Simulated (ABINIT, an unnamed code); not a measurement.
# Dysprosium (P6_3/mmc): electron-phonon coupling

Aim: phonons of metallic Dysprosium (P6_3/mmc) and how strongly they couple to the electrons.

Main program and level: ABINIT 10.8.3; DFT PBEsol, scalar-relativistic, plane waves, PseudoDojo norm-conserving, 4f in core pseudopotentials (the lanthanide files made for PBE).

## 1. The starting structure

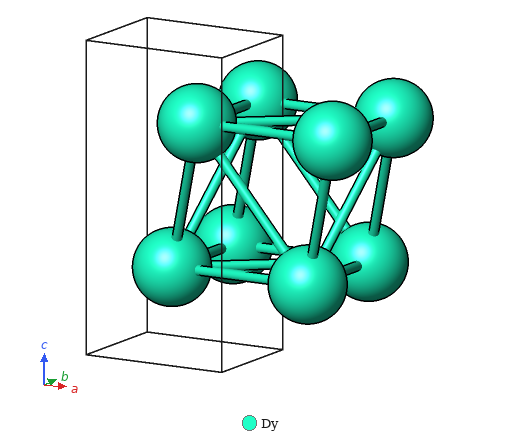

Start, viewed slightly off an axis; dysprosium teal. 2×2×1 cells are drawn.

As a file:

```cif
data_structure
_symmetry_space_group_name_H-M 'P6_3/mmc'
_symmetry_Int_Tables_number 194
_cell_length_a 3.5903
_cell_length_b 3.5903
_cell_length_c 5.6475
_cell_angle_alpha 90.000
_cell_angle_beta 90.000
_cell_angle_gamma 120.000
_cell_volume 63.04
loop_
_atom_site_label
_atom_site_type_symbol
_atom_site_symmetry_multiplicity
_atom_site_Wyckoff_symbol
_atom_site_fract_x
_atom_site_fract_y
_atom_site_fract_z
_atom_site_occupancy
Dy1 Dy 2 c 0.33333 0.66667 0.25000 1
```

## 2. A first look

A first run with smearing and empty bands tells whether the crystal has a gap, which decides between fixed occupations and smearing later on.

Input file probe.abi:

```
# ground state
tolvrs 1.0d-08
prtden 1
prtwf 1

# basis, mesh and filling
ecut 19.0
ixc -116133
ngkpt 6 6 4
nshiftk 1
shiftk 0.0 0.0 0.0
istwfk *1
occopt 7
tsmear 0.005
nband 18
nstep 100
diemac 9.0
prtebands 0
prtgsr 0

# cell and atoms
acell 6.784683705 6.784683705 10.67222829
rprim 
    1.0 0.0 0.0
    -0.5 0.8660254038 0.0
    0.0 0.0 1.0
ntypat 1
znucl 66
natom 2
typat 1 1
xred 
    1/3 2/3 0.25
    2/3 1/3 0.75
pp_dirpath "./pseudo"
pseudos "Dy.upf"
```

The run is started by

```bash
> OMP_NUM_THREADS=1 mpirun -n 4 abinit probe.abi > probe.log
```

Numbers of over 12 decimals in the logs are rounded to 6 here.

probe.abo, the main output file:

```text
[banners, grids, parts of the stress and lines that vanish by symmetry left out]
- input  file    -> probe.abi
- output file    -> probe.abo
- root for input  files -> probei
[...]
Symmetries : space group P6_3/m m c (#194); Bravais hP (primitive hexag.)
[...]
mpw =        1701          nfft =       40500          nkpt =          21
[...]
== DATASET  1 ==================================================================
[...]
cutoff_energies: {ecut:  19.0, pawecutdg:  -1.0, }
[...]
ETOT  1  -86.576379761753    -8.658E+01 4.349E-02 5.556E+00
 ETOT  2  -86.612557167416    -3.618E-02 3.290E-03 1.137E-01
 ETOT  3  -86.612604434136    -4.727E-05 3.926E-03 1.578E-03
 ETOT  4  -86.612604823300    -3.892E-07 1.429E-03 1.274E-05
 ETOT  5  -86.612604826390    -3.090E-09 6.400E-04 1.576E-07
 ETOT  6  -86.612604826432    -4.150E-11 1.529E-04 7.261E-10
 At SCF step    6       vres2   =  7.26E-10 < tolvrs=  1.00E-08 =>converged.
[...]
sigma(1 1)=  1.20334812E-04  sigma(3 2)=  0.00000000E+00
  sigma(2 2)=  1.20334812E-04  sigma(3 1)=  0.00000000E+00
  sigma(3 3)=  1.37371854E-04  sigma(2 1)=  0.00000000E+00
[...]
convergence: {deltae: -4.150E-11, res2:  7.261E-10, residm:  1.529E-04, diffor: null, }
etotal    :  -8.66126048E+01
[...]
sigma(1 1)=  1.20334812E-04  sigma(3 2)=  0.00000000E+00
  sigma(2 2)=  1.20334812E-04  sigma(3 1)=  0.00000000E+00
  sigma(3 3)=  1.37371854E-04  sigma(2 1)=  0.00000000E+00
[...]
- sigma(1 1)=  3.54037241E+00  sigma(3 2)=  0.00000000E+00
- sigma(2 2)=  3.54037240E+00  sigma(3 1)=  0.00000000E+00
- sigma(3 3)=  4.04161947E+00  sigma(2 1)=  0.00000000E+00
[...]
fcart      5.9530672473E-29  3.4370049777E-29 -0.0000000000E+00
           strten      1.2033481240E-04  1.2033481215E-04  1.3737185377E-04
================================================================================

[key lines of the parts left out:]
pressure_GPa:  -3.7075E+00
```

It took 7 s on 4 MPI ranks of Arm Neoverse V1, shared host.

Numbers from this step:

| Item | Value |
| --- | --- |
| volume per atom | 31.52 Å³ |
| pressure | -3.707 GPa |
| gap on the k-mesh | 0 eV |

No gap opens on this mesh, so smearing is kept; the printed pressure holds the stress of the finite basis too.

## 3. Relaxation

The harmonic expansion needs vanishing forces, and a free crystal bears no stress, so cell and atoms are brought to rest. Stress is more sensitive to the basis than forces are: the last 3 Ha under the cutoff are smoothed with ecutsm, and the cutoff is raised above that of the later runs.

Input file relax.abi:

```
# relaxation
ionmov 2
optcell 2
dilatmx 1.08
ntime 40
tolmxf 1.0d-05
tolvrs 1.0d-14
prtwf 0
prtden 0
chksymtnons 0

# basis, mesh and filling
ecut 25.0
ecutsm 3.0
ixc -116133
ngkpt 9 9 6
nshiftk 1
shiftk 0.0 0.0 0.0
istwfk *1
occopt 7
tsmear 0.01
nband 18
nstep 100
diemac 1000000.0
prtebands 0
prtgsr 0

# cell and atoms
acell 6.784683705 6.784683705 10.67222829
rprim 
    1.0 0.0 0.0
    -0.5 0.8660254038 0.0
    0.0 0.0 1.0
ntypat 1
znucl 66
natom 2
typat 1 1
xred 
    1/3 2/3 0.25
    2/3 1/3 0.75
pp_dirpath "./pseudo"
pseudos "Dy.upf"
```

The run is started by

```bash
> OMP_NUM_THREADS=1 mpirun -n 4 abinit relax.abi > relax.log
```

relax.abo, the main output file:

```text
[banners, grids, parts of the stress and lines that vanish by symmetry left out]
- input  file    -> relax.abi
- output file    -> relax.abo
- root for input  files -> relaxi
[...]
Symmetries : space group P6_3/m m c (#194); Bravais hP (primitive hexag.)
[...]
mpw =        3225          nfft =       69984          nkpt =          48
[...]
== DATASET  1 ==================================================================
[...]
cutoff_energies: {ecut:  25.0, pawecutdg:  -1.0, }
[...]
ETOT  1  -86.580432519662    -8.658E+01 5.150E-02 9.868E+00
 ETOT  2  -86.616921230714    -3.649E-02 3.941E-03 1.326E-01
 ETOT  3  -86.616956407899    -3.518E-05 1.708E-03 2.378E-03
 ETOT  4  -86.616956715809    -3.079E-07 1.095E-03 4.763E-05
 ETOT  5  -86.616956722394    -6.585E-09 3.617E-04 2.365E-07
[...]
At SCF step    9       vres2   =  2.15E-15 < tolvrs=  1.00E-14 =>converged.
[...]
sigma(1 1)=  6.66321387E-05  sigma(3 2)=  0.00000000E+00
  sigma(2 2)=  6.66321385E-05  sigma(3 1)=  0.00000000E+00
  sigma(3 3)=  7.60151154E-05  sigma(2 1)=  0.00000000E+00
[...]
convergence: {deltae:  3.268E-13, res2:  2.152E-15, residm:  8.099E-05, diffor: null, }
etotal    :  -8.66169567E+01
[...]
ETOT  1  -86.617013518378    -8.662E+01 5.005E+01 8.163E-01
[...]
At SCF step    8       vres2   =  1.00E-14 < tolvrs=  1.00E-14 =>converged.
[...]
sigma(1 1)=  5.90509658E-05  sigma(3 2)=  0.00000000E+00
  sigma(2 2)=  5.90509656E-05  sigma(3 1)=  0.00000000E+00
  sigma(3 3)=  6.73022917E-05  sigma(2 1)=  0.00000000E+00
[...]
convergence: {deltae: -1.293E-12, res2:  9.999E-15, residm:  6.807E-05, diffor: null, }
etotal    :  -8.66171328E+01
[...]
ETOT  1  -86.611538210467    -8.661E+01 7.616E+00 4.262E+01
[...]
At SCF step    9       vres2   =  2.10E-15 < tolvrs=  1.00E-14 =>converged.
[...]
sigma(1 1)= -2.08141968E-06  sigma(3 2)=  0.00000000E+00
  sigma(2 2)= -2.08141996E-06  sigma(3 1)=  0.00000000E+00
  sigma(3 3)= -3.67237331E-06  sigma(2 1)=  0.00000000E+00
[...]
convergence: {deltae:  9.379E-13, res2:  2.099E-15, residm:  6.219E-06, diffor: null, }
etotal    :  -8.66177255E+01
[...]
ETOT  1  -86.617716918850    -8.662E+01 1.264E-06 6.673E-02
[...]
At SCF step    8       vres2   =  5.37E-16 < tolvrs=  1.00E-14 =>converged.
[...]
sigma(1 1)=  4.85077931E-07  sigma(3 2)=  0.00000000E+00
  sigma(2 2)=  4.85077658E-07  sigma(3 1)=  0.00000000E+00
  sigma(3 3)= -6.02519243E-07  sigma(2 1)=  0.00000000E+00
[...]
convergence: {deltae:  2.274E-13, res2:  5.373E-16, residm:  1.570E-07, diffor: null, }
etotal    :  -8.66177264E+01
[...]
ETOT  1  -86.617726422889    -8.662E+01 1.058E-07 6.164E-05
[...]
At SCF step    7       vres2   =  5.49E-17 < tolvrs=  1.00E-14 =>converged.
[...]
sigma(1 1)=  3.91209425E-07  sigma(3 2)=  0.00000000E+00
  sigma(2 2)=  3.91209151E-07  sigma(3 1)=  0.00000000E+00
[...]
convergence: {deltae:  2.842E-13, res2:  5.486E-17, residm:  4.623E-08, diffor: null, }
etotal    :  -8.66177264E+01
[...]
ETOT  1  -86.617726293945    -8.662E+01 2.367E-06 1.065E-03
[...]
At SCF step    7       vres2   =  1.25E-15 < tolvrs=  1.00E-14 =>converged.
[...]
convergence: {deltae: -3.553E-13, res2:  1.248E-15, residm:  2.878E-09, diffor: null, }
etotal    :  -8.66177265E+01
[...]
ETOT  1  -86.617726428447    -8.662E+01 8.725E-05 3.375E-04
[...]
At SCF step    7       vres2   =  6.19E-16 < tolvrs=  1.00E-14 =>converged.
[...]
sigma(2 2)= -1.17686285E-07  sigma(3 1)=  0.00000000E+00
  sigma(3 3)= -3.33964471E-07  sigma(2 1)=  0.00000000E+00
[...]
convergence: {deltae: -1.705E-13, res2:  6.194E-16, residm:  9.867E-10, diffor: null, }
etotal    :  -8.66177265E+01
[...]
ETOT  1  -86.617726466718    -8.662E+01 2.540E-09 2.491E-04
[...]
ETOT  6  -86.617726510509     1.990E-13 2.753E-10 2.044E-14
 ETOT  7  -86.617726510509    -3.837E-13 9.092E-11 3.482E-16
 At SCF step    7       vres2   =  3.48E-16 < tolvrs=  1.00E-14 =>converged.
[...]
sigma(1 1)= -5.82883706E-08  sigma(3 2)=  0.00000000E+00
  sigma(2 2)= -5.82886441E-08  sigma(3 1)=  0.00000000E+00
  sigma(3 3)= -5.90383648E-08  sigma(2 1)=  0.00000000E+00
[...]
convergence: {deltae: -3.837E-13, res2:  3.482E-16, residm:  9.092E-11, diffor: null, }
etotal    :  -8.66177265E+01
[...]
At Broyd/MD step   8, gradients are converged :
[...]
sigma(1 1)= -5.82883706E-08  sigma(3 2)=  0.00000000E+00
  sigma(2 2)= -5.82886441E-08  sigma(3 1)=  0.00000000E+00
  sigma(3 3)= -5.90383648E-08  sigma(2 1)=  0.00000000E+00
[...]
- sigma(1 1)= -1.71490307E-03  sigma(3 2)=  0.00000000E+00
- sigma(2 2)= -1.71491112E-03  sigma(3 1)=  0.00000000E+00
- sigma(3 3)= -1.73696866E-03  sigma(2 1)=  0.00000000E+00
[...]
fcart      2.0174250931E-29  1.0482848285E-28 -0.0000000000E+00
           strten     -5.8288370620E-08 -5.8288644075E-08 -5.9038364786E-08
================================================================================

[key lines of the parts left out:]
pressure_GPa:   1.7223E-03
Total energy (etotal) [Ha]= -8.66177265105092E+01
```

Elapsed: 2.6 min, on 4 MPI ranks; 10 min of CPU time.

Relaxation path:

```
step  energy less that of the first step (eV)  largest force (eV/Å)  volume (Å³)
   1                                   0.0000                0.0000        63.04
   2                                  -0.0048                0.0000        62.65
   3                                  -0.0209                0.0000        59.79
   4                                  -0.0209                0.0000        59.90
   5                                  -0.0209                0.0000        59.90
   6                                  -0.0209                0.0000        59.89
   7                                  -0.0209                0.0000        59.89
   8                                  -0.0209                0.0000        59.89
```

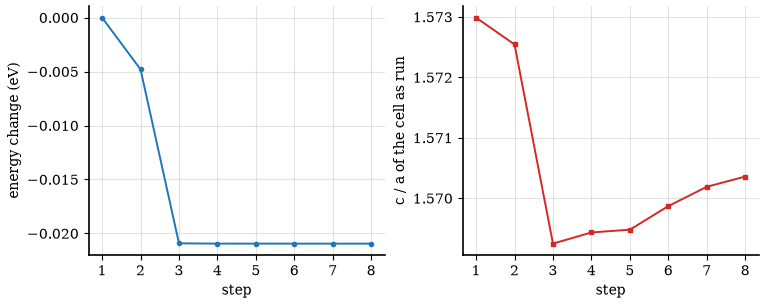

Energy and cell shape along the relaxation.

```
conventional cell, symmetrised  before  after  change
                         a (Å)   3.590  3.531  -1.6 %
                         b (Å)   3.590  3.531  -1.6 %
                         c (Å)   5.647  5.546  -1.8 %
              volume (Å³/atom)   31.52  29.95  -5.0 %
```

The relaxed structure:

```
Dy
1.0
     3.53145    0.00000    0.00000
    -1.76572    3.05832    0.00000
     0.00000    0.00000    5.54564
Dy
2
Direct
  0.33333 0.66667 0.25000
  0.66667 0.33333 0.75000
```

Numbers from this step:

- volume per atom: 29.95 Å³
- pressure: 0.001722 GPa

The volume changes by -5.0 % in this run and stands -5.0 % from the first cell.

## 4. Ground state

The response is built on these wavefunctions, so the potential is converged far more tightly than an energy would need. Smearing stays on, as the first look found no gap above 0.3 eV.

Input file gs.abi:

```
# ground state
tolvrs 1.0d-16
prtden 1
prtwf 1

# basis, mesh and filling
ecut 19.0
ixc -116133
ngkpt 9 9 6
nshiftk 1
shiftk 0.0 0.0 0.0
istwfk *1
occopt 7
tsmear 0.01
nband 18
nstep 100
diemac 1000000.0
prtebands 0
prtgsr 0

# cell and atoms
acell 6.673470139 6.673470139 10.47974551
rprim 
    1.0 0.0 0.0
    -0.5 0.8660254038 0.0
    0.0 0.0 1.0
ntypat 1
znucl 66
natom 2
typat 1 1
xred 
    1/3 2/3 0.25
    2/3 1/3 0.75
pp_dirpath "./pseudo"
pseudos "Dy.upf"
```

The run is started by

```bash
> OMP_NUM_THREADS=1 mpirun -n 4 abinit gs.abi > gs.log
```

gs.abo, the main output file:

```text
[banners, grids, parts of the stress and lines that vanish by symmetry left out]
- input  file    -> gs.abi
- output file    -> gs.abo
- root for input  files -> gsi
[...]
Symmetries : space group P6_3/m m c (#194); Bravais hP (primitive hexag.)
[...]
mpw =        1640          nfft =       40500          nkpt =          48
[...]
== DATASET  1 ==================================================================
[...]
cutoff_energies: {ecut:  19.0, pawecutdg:  -1.0, }
[...]
ETOT  1  -86.582959342901    -8.658E+01 5.654E-02 6.200E+00
 ETOT  2  -86.614876673062    -3.192E-02 5.585E-03 1.225E-01
 ETOT  3  -86.614926113360    -4.944E-05 2.468E-03 4.673E-04
 ETOT  4  -86.614926238895    -1.255E-07 7.163E-04 2.494E-05
 ETOT  5  -86.614926244987    -6.093E-09 3.519E-04 1.027E-07
[...]
ETOT  9  -86.614926245012    -4.832E-13 5.908E-05 6.363E-16
 ETOT 10  -86.614926245012    -4.263E-14 4.449E-05 1.265E-17
 At SCF step   10       vres2   =  1.27E-17 < tolvrs=  1.00E-16 =>converged.
[...]
sigma(1 1)=  5.91877320E-05  sigma(3 2)=  0.00000000E+00
  sigma(2 2)=  5.91877317E-05  sigma(3 1)=  0.00000000E+00
  sigma(3 3)=  5.86454945E-05  sigma(2 1)=  0.00000000E+00
[...]
convergence: {deltae: -4.263E-14, res2:  1.265E-17, residm:  4.449E-05, diffor: null, }
etotal    :  -8.66149262E+01
[...]
sigma(1 1)=  5.91877320E-05  sigma(3 2)=  0.00000000E+00
  sigma(2 2)=  5.91877317E-05  sigma(3 1)=  0.00000000E+00
  sigma(3 3)=  5.86454945E-05  sigma(2 1)=  0.00000000E+00
[...]
- sigma(1 1)=  1.74136320E+00  sigma(3 2)=  0.00000000E+00
- sigma(2 2)=  1.74136319E+00  sigma(3 1)=  0.00000000E+00
- sigma(3 3)=  1.72541002E+00  sigma(2 1)=  0.00000000E+00
[...]
fcart      6.0522752790E-29  1.7471413807E-28 -0.0000000000E+00
           strten      5.9187732015E-05  5.9187731739E-05  5.8645494541E-05
================================================================================

[key lines of the parts left out:]
pressure_GPa:  -1.7360E+00
```

It took 16 s on 4 MPI ranks.

Numbers from this step:

```
pressure : -1.736 GPa
```

The cell stands at -1.7 GPa: the relaxation ran with a smoothed and higher cutoff, and the difference is a stress of the finite basis.

[end of part 1 of 6]

[Host names and launcher messages were left out of these logs when they were recorded.]

[Logs are printed without paths, hosts, clocks, repeated set-up lines and the standing remarks that a program may print on its own settings, such as how far it seeks lower states.]

[Hosts, paths, dates, database ids (printed as entryN), source tags and the programs' standing remarks are cut or masked in the printed files.]
